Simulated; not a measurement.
In doubt: masses and optical values from hybrid runs of this build are listed as unsure, which bears on the screening that GW takes from such a start.

CaTiO3 (I4/mcm), computed twice by G0W0.

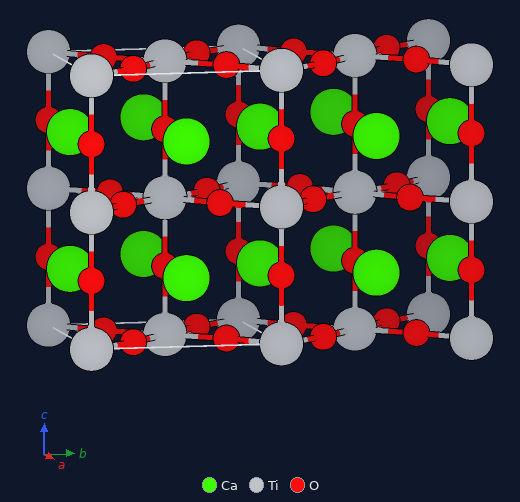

The structure (calcium green, titanium light grey, oxygen red). 1×2×1 conventional cells are drawn. Some periodic images of atoms are drawn too.

It takes space group I4/mcm (No. 140, tetragonal). The conventional cell has a = 5.498 Å, b = 5.498 Å, c = 7.783 Å, α = 90.00°, β = 90.00°, γ = 90.00°. Nearest to Ca lie 12 O at 2.63 to 2.87 Å. Nearest to Ti lie 6 O at 1.95 Å. Nearest to O lie 2 Ti at 1.95 Å and 4 Ca at 2.75 Å. Nearest to O lie 2 Ti at 1.95 Å and 4 Ca at 2.63 to 2.87 Å. Farther neighbours and most contacts between anions are not listed.

```yaml
crystal:
  lattice:
    - [-2.74920, 2.74920, 3.89140]
    - [2.74920, -2.74920, 3.89140]
    - [2.74920, 2.74920, -3.89140]
  atoms:
    - { symbol: Ca, position: [0.75000, 0.25000, 0.50000] }
    - { symbol: Ca, position: [0.25000, 0.75000, 0.50000] }
    - { symbol: Ti, position: [0.00000, 0.00000, 0.00000] }
    - { symbol: Ti, position: [0.50000, 0.50000, 0.00000] }
    - { symbol: O, position: [0.25000, 0.25000, 0.00000] }
    - { symbol: O, position: [0.75000, 0.75000, 0.00000] }
    - { symbol: O, position: [0.72840, 0.22840, 0.95680] }
    - { symbol: O, position: [0.22840, 0.27160, 0.50000] }
    - { symbol: O, position: [0.27160, 0.77160, 0.04320] }
    - { symbol: O, position: [0.77160, 0.72840, 0.50000] }
```

The cell and positions come from the Crystallography Open Database and are kept as given unless a step says otherwise.

The first (start HSE06, 4×4×4 mesh, 699 empty bands, screening to 190 eV, hard PAW files; 1 × NVIDIA H100 80GB HBM3 (shared by 3 runs) with 4 threads of AMD EPYC 7R13 (Zen 3), shared host) gave, on its mesh: starting gap 3.41 eV, G0W0 gap 3.91 eV, RPA ε∞ (mean) 4.36, 3.1 min.

The second gave: starting gap 4.15 eV, G0W0 gap 4.18 eV, RPA ε∞ (mean) 4.05, 3.2 min.

**Question.** What was changed in the input? Choose among start, files, mesh, bands and cutoff, frequency model or another key.

Changed: start from HSE06 to PBE0. A jump of this size in the start, with ε∞ moving the other way, marks another functional. Other changes could give like numbers; this is the one that was made.

Limits: not at the basis limit.

[Paths, hosts, dates, memory and timing lines, banners, echoed tables and standing remarks are left out of the program output.]

[Logs are printed without paths, hosts, clocks, repeated set-up lines and the standing remarks that a program may print on its own settings, such as how far it seeks lower states.]

[Runs of the session that timed out or met a known fault of the program may be left out.]

[Cells called generated may have been cut or substituted from an entry of the Crystallography Open Database or the Materials Project.]

[Hosts, paths, dates, database ids (printed as entryN), source tags and the programs' standing remarks are cut or masked in the printed files.]
